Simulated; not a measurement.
Run report: Ni, single-point calculation

The run: single-point calculation of Ni (Fm-3m, 1 atom in the cell). Method and program: DFT PBE, scalar-relativistic, plane waves, PAW, spin-polarised.

The structure derives from an entry of the Crystallography Open Database. It belongs to a series of runs on one base structure; here: the second end member. Figures and captions count atoms from 1; the log counts them from 0 in places.

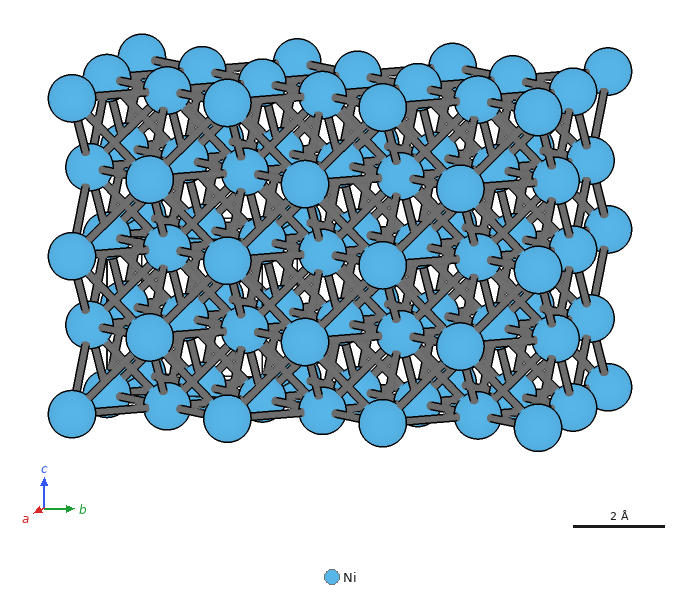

**Figure 1.** The input geometry (ball-and-stick view of the cell 4 times as large as that of the calculation, set on its symmetry axes, repeated 2 × 3 × 2, seen slightly off an axis). Near neighbours in the crystal (not all of them lie inside the picture): Ni has 12 Ni at 2.50 Å.

## Input file
```yaml
crystal:
  lattice:
    - [0.0, 1.7691232554, 1.7691232554]
    - [1.7691232554, 0.0, 1.7691232554]
    - [1.7691232554, 1.7691232554, 0.0]
  atoms:
    - { symbol: Ni, position: [0.0, 0.0, 0.0], spin: 2.0 }
basis:
  ecutwfc: 420
kpoints:
  mp_grid: { grid: [8, 8, 8] }
hamiltonian:
  xc: pbe
scf:
  occupations: { method: gaussian, width: 0.1 }
  lower_state_search: "off"
output:
  forces: true
  stress: true
  eigenvalues: true
  populations: true
magnetization:
  spin_polarized: true
```

Machine: 2 threads of Arm Neoverse V1, 24 GiB of memory available, shared host.

Command:
```bash
dft run input.yaml --threads 2 --pin off --max-ram 5120MiB --backend cpu --events-out ev --progress --plain --runs-dir out
```

## The program's output
```
Engine: dft, aarch64-unknown-linux-gnu
Pseudopotentials: kind: paw
Pseudopotential: Ni, paw, valence charge 18, recommended cutoff 420 eV (normal), Ni.paw
Functional definition: PBE
  parameter kappa = 0.804
  parameter beta = 0.06672455060314922
  exchange = pbe_x(kappa = kappa, mu = beta*pi^2/3)
  correlation = pbe_c(beta = beta)
Crystal: 1 atoms, lattice volume = 11.074 Å³
Basis set: ecut = 420 eV, 181 PW (Γ), exchange–correlation on 36×36×36 points (8 copies of the dense FFT grid, shifted against one another)
Bands: 14, of which v1, the nominal top of the filled ones, is band 9 counted from 1 (8 counted from 0)
Symmetry: 48 space group operations
Space group: Fm-3m (ITA 225), of the structure as read, at distance tolerance 2.2e-5 Å
Magnetic group: BNS 225.116 (UNI 1618), of the structure as read, at distance tolerance 2.2e-5 Å
k-points: 29 of 512
Non-local potential: Ni, projectors of the file, l = 0: 3, l = 1: 2, l = 2: 3, l = 3: 1
PAW form: soft (Blöchl's): semilocal exchange-correlation on the pseudo side does not see the compensation charge
PAW one-centre angular grid: Ni, 590 points (default); XC on 64 Gauss nodes
Initial density: superposition of atomic densities (chi_scale 0.1, normalization cell)
Starting moments: Σ|m| = 2 μB on 1 of 1 site
Initial wavefunctions: pseudopotential atomic-orbital guess
Functional: x = pbe(κ = 0.804, μ = 0.2195149727645171), c = pbe(β = 0.06672455060314922)
iter 1 solved again at ethr=9.41e-5 eV; its pass at ethr=3.10e-3 eV (dr2=1.69e-2 eV) is discarded
SCF iter   1: F=—  HF=-5839.419542 eV  |F-HF|=—  |Δ(HF+E_count)|=         —  Δρ=1.33e-1 (↑1.18e-1 ↓1.33e-1)  dr2=1.61e-2  dr2_m=1.58e0  M=0.897 μB ∫|m|=1.021 μB  β_m=0.30  ethr=9.41e-5  ⟨swp⟩=1.0  Hψ=5480  notcnv=0
Mixer restart at iter 1: flushing history
preconditioner: auto → none  [metal: Δε(μ)=0.030 eV  Ē_g=16.616 eV  σ=0.100 eV  W_gap=0.17  n_scr=0 (ndim 8)  ℏωp=35.3 eV  f_vac=0.000  D(μ)=2.41/eV (n_scr^D=58)]
spin-set hold released at iteration 1 (the charge has settled, or the pull on large starting moments outlasts its swing): the magnetisation degrees of freedom join the quasi-Newton model from the next iteration; the mixer history was flushed
SCF iter   2: F=—  HF=-5839.543195 eV  |F-HF|=—  |Δ(HF+E_count)|=   1.24e-1  Δρ=1.08e-1 (↑9.78e-2 ↓1.08e-1)  dr2=7.07e-3  dr2_m=1.06e0  M=0.796 μB ∫|m|=0.936 μB  β_m=0.48  ethr=8.93e-5  ⟨swp⟩=2.3  Hψ=1259  notcnv=0
SCF iter   3: F=—  HF=-5839.727483 eV  |F-HF|=—  |Δ(HF+E_count)|=   1.84e-1  Δρ=9.55e-3 (↑9.55e-3 ↓8.61e-3)  dr2=1.76e-2  dr2_m=6.40e-4  M=0.699 μB ∫|m|=0.801 μB  β_m=0.50  ethr=3.93e-5  ⟨swp⟩=2.0  Hψ=1508  notcnv=0
SCF iter   4: F=—  HF=-5839.724574 eV  |F-HF|=—  |Δ(HF+E_count)|=   2.91e-3  Δρ=1.89e-2 (↑6.21e-3 ↓1.89e-2)  dr2=1.57e-2  dr2_m=1.33e-2  M=0.699 μB ∫|m|=0.797 μB  β_m=0.37  ethr=3.93e-5  ⟨swp⟩=2.0  Hψ=1786  notcnv=0  defer=2
SCF iter   5: F=—  HF=-5839.724355 eV  |F-HF|=—  |Δ(HF+E_count)|=   2.18e-4  Δρ=6.81e-3 (↑2.63e-3 ↓6.81e-3)  dr2=2.54e-3  dr2_m=1.61e-3  M=0.699 μB ∫|m|=0.797 μB  β_m=0.69  ethr=3.93e-5  ⟨swp⟩=2.0  Hψ=1180  notcnv=0  defer=2
SCF iter   6: F=—  HF=-5839.724517 eV  |F-HF|=—  |Δ(HF+E_count)|=   1.62e-4  Δρ=2.72e-3 (↑1.08e-3 ↓2.72e-3)  dr2=2.69e-4  dr2_m=3.25e-4  M=0.699 μB ∫|m|=0.791 μB  β_m=0.65  ethr=1.41e-5  ⟨swp⟩=1.7  Hψ=932  notcnv=0  defer=2
SCF iter   7: F=—  HF=-5839.724557 eV  |F-HF|=—  |Δ(HF+E_count)|=   4.03e-5  Δρ=4.98e-4 (↑1.80e-4 ↓4.98e-4)  dr2=1.04e-5  dr2_m=1.02e-5  M=0.699 μB ∫|m|=0.790 μB  β_m=0.83  ethr=1.49e-6  ⟨swp⟩=1.6  Hψ=945  notcnv=0  defer=2
SCF iter   8: F=—  HF=-5839.724556 eV  |F-HF|=—  |Δ(HF+E_count)|=   9.62e-7  Δρ=6.43e-5 (↑3.33e-5 ↓6.43e-5)  dr2=8.94e-8  dr2_m=2.34e-7  M=0.699 μB ∫|m|=0.789 μB  β_m=0.91  ethr=5.78e-8  ⟨swp⟩=1.9  Hψ=1054  notcnv=0  defer=2
SCF iter   9: F=-5839.724556 eV  HF=-5839.724556 eV  |F-HF|=1.19e-9  |Δ(HF+E_count)|=   3.98e-8  Δρ=2.88e-6 (↑2.25e-6 ↓2.88e-6)  dr2=1.25e-9  dr2_m=7.26e-11  M=0.699 μB ∫|m|=0.789 μB  ethr=4.97e-10  ⟨swp⟩=5.3  Hψ=3040  notcnv=0
SCF 1 converged in 9 iterations: F = -5839.724556 eV  dr2 = 1.25e-9
  greatest PAW one-centre occupation: 1.001 electrons in one spin orbital (limit 2), on the Ni atom at site 0 (counted from 0), in its partial waves of l = 1
SCF converged after 9 iterations
Magnetization: 0.6992 μB (9.3496 up, 8.6504 down)
Absolute magnetization: 0.7901 μB (∫|ρ↑−ρ↓|, with the PAW one-centre terms)
Spin contamination: 0.0071 ħ² per cell (⟨S²⟩ above its minimum at these occupations)
Per-site moments (μB) at R_I (Å): [(0.7382033227829852, 1.0320412167847324)]
Free energy (F): -5839.724556 eV
Harris-Foulkes:  -5839.724556 eV  (|F-HF|=1.19e-9)
Internal energy: -5839.714649 eV  (E = F + TS)
E sigma→0 (E₀):  -5839.719602 eV
Entropy (-TS):   -0.009907 eV (-9.907 meV/atom)
Fermi energy:    17.785886 eV
--- Per-component energies (eV) ---
  E_band       = -291.246496
  E_kinetic    = 281.614616
  E_local      = -3465.347116  (includes V_loc(G=0)·N_el)
  E_nonlocal   = 635.462704
  E_hartree    = 1445.519696
  E_xc         = -84.635136
  E_vxc        = -109.125119  (∫ρ·V_xc dr)
  E_paw        = -1629.560593  (= ΣΔE_a)
  E_vpaw       = -524.888754  (= ΣTr[D̂ρ^β])
  E_aug_tail   = 0.000480  (compensation charges beyond the density's cutoff)
  E_ewald      = -3022.769299
  E_smearing   = -0.009907  (= −TS)
  E_closure    = 0.000000  (closes the sum)
  Σ components = -5839.724556   (vs F -5839.724556, Δ=0.00e0)
--- Forces (eV/Å), atoms counted from 1 ---
  atom   1  Ni    -0.00000000     0.00000000    -0.00000000
  max |Σ_I F_I| component: 1.36e-31 eV/Å
--- Stress (GPa, compression-positive) ---
       -2.987591      -0.000000      -0.000000
       -0.000000      -2.987591      -0.000000
       -0.000000      -0.000000      -2.987591
  P = ⅓ Tr σ = -2.9876 GPa (-29.876 kbar)
--- Band table (eV; the first three rows and the last of 58) ---
  k-point 0 ↑: bands = ["-85.9290", "-46.1920", "-46.1920", "-46.1920", "8.7750", "15.3095", "15.3095", "15.3095", "16.4707", "16.4707", "41.1279", "44.9569", "44.9569", "44.9569"]
  k-point 1 ↑: bands = ["-85.9245", "-46.2221", "-46.1964", "-46.1964", "9.3705", "15.1706", "15.4274", "15.4274", "16.4296", "16.4296", "38.1905", "42.1358", "43.8251", "43.8251"]
  k-point 2 ↑: bands = ["-85.9136", "-46.2944", "-46.2069", "-46.2069", "10.9816", "14.9967", "15.5354", "15.5354", "16.5338", "16.5338", "31.9089", "41.2156", "42.6992", "42.6992"]
  k-point 28 ↓: bands = ["-84.9637", "-45.4293", "-45.4293", "-45.3701", "14.4549", "15.3593", "15.3593", "17.0426", "18.1903", "25.5304", "25.5304", "27.7382", "28.7200", "47.6197"]
--- Löwdin populations: 1 site ---
  site symbol       q [e]    m [muB]
     0     Ni     17.7742     0.7316
  spilling = 0.012542 (of n_electrons = 18.000000)
```

## File populations.tsv
```
# site	symbol	l	j	q_up	q_dn
# orbitals = lowdin
# n_electrons = 18.000000
# spilling = 0.012542
0	Ni	0_3S	-	0.998094	0.998171
0	Ni	0_4S	-	0.477019	0.484264
0	Ni	1_3P	-	2.999177	2.999073
0	Ni	2_3D	-	4.778615	4.039823
```

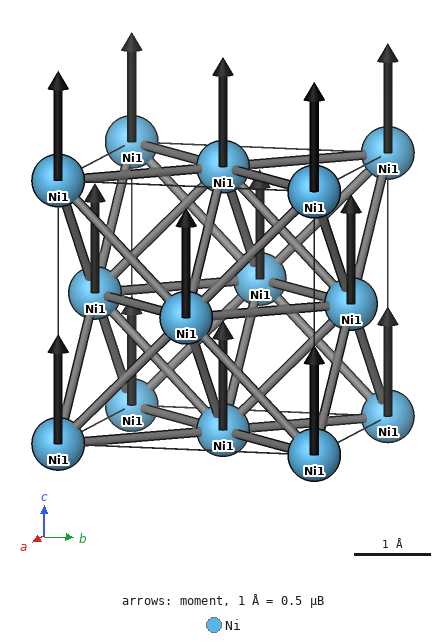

**Figure 2.** Magnetic moments of the sites as black arrows (ball-and-stick view of the cell 4 times as large as that of the calculation, set on its symmetry axes, seen slightly off an axis; atoms are numbered from 1 in the order of the input); small moments hardly show. The run is collinear, so the axis drawn is arbitrary. Site moments: Ni1 (0.74 μB). They are counted near the atoms and needn't add up to the moment of the cell.

## Results in brief

- outcome: converged
- space group (tolerance 0.01 Å): Fm-3m (225)
- electrons treated: 18
- free energy: −5839.7246 eV
- Fermi energy: 17.786 eV
- gap on the k-point mesh: none (metallic)
- net moment of the cell: 0.70 μB
- integrated absolute moment: 0.79 μB
- pressure: −2.99 GPa
- largest force (length of the vector): under 0.001 eV/Å
- wall time: 0.77 s (CPU time 1.3 s)
- peak memory: 0.25 GiB
